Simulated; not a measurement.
# RbCo₂Se₂: which moments are parallel?

RbCo₂Se₂ in the tetragonal space group I4/mmm. Collinear spins, PBEsol+U. Red arrows stand for moments up, blue ones for moments down; the arrows' direction in space is only a way to draw them. Other atoms are drawn small. Thin lines mark a cell that repeats in the calculation.

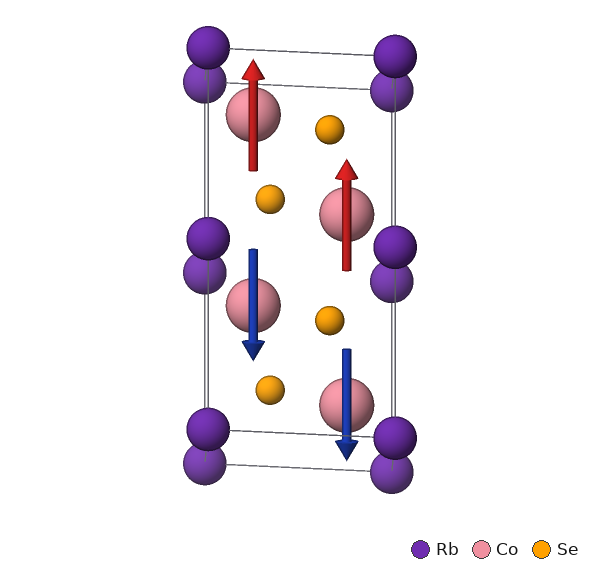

The Co atoms carry 1.89 μB each, as the program attributes them to the atoms. Counted once each, as many moments point up as down, so the order is antiferromagnetic. Seen from any one Co atom, of the 4 Co at 2.77 Å, 2 are parallel and 2 antiparallel; of the 4 Co at 3.92 Å, 2 are parallel and 2 antiparallel; all four Co at 5.54 Å are antiparallel. Whether this order is the lowest in energy takes runs of other orders to tell.

Cost of the run (SCF, PBEsol+U, spin-polarised, RbCo2Se2, 10 atoms, k-mesh 8×4×8, cutoff 420 eV): 88 s of wall time on 8 threads of Arm Neoverse V2, shared host.
